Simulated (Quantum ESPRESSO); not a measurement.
# Migration path: V_S in Al₂ZnS₄

An S vacancy in Al₂ZnS₄ (Fd3̄m), in a supercell of 56 atoms with charge +2. A path for an S atom between two relaxed sites was found by the nudged elastic band method with three images, the highest of which climbs to the saddle (PBEsol, Quantum ESPRESSO). Points are images; the line only guides the eye.

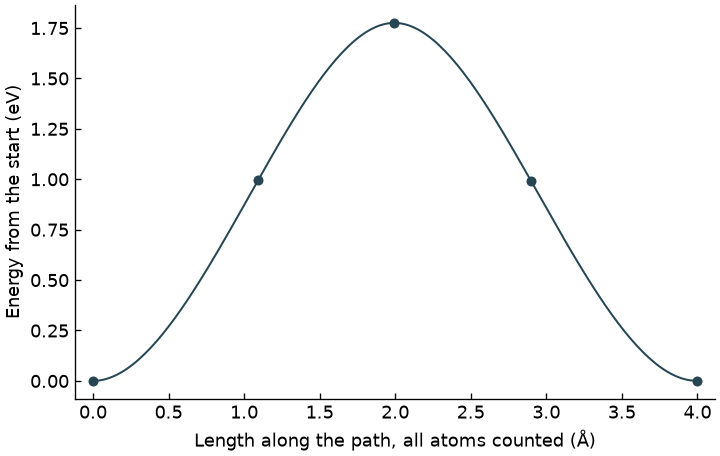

The barrier is 1.77 eV, the same both ways to within 0.01 eV. With an assumed attempt frequency of 10¹³ per second, that means about 0.012 hops per second at 600 K. No image-charge correction is applied; it largely cancels along a path at fixed charge. The host's structure is taken as given; whether Al₂ZnS₄ has it at room conditions isn't tested.

Values given without a source come from calculations.

Measured cost: 87 min on 4 MPI ranks of Arm Neoverse V2, shared host (Quantum ESPRESSO's neb.x, nudged elastic band, PBEsol, Al16Zn8S31, 55 atoms, charge +2, cutoff 544.2 eV).

[This study's Quantum ESPRESSO runs used version 7.5.]
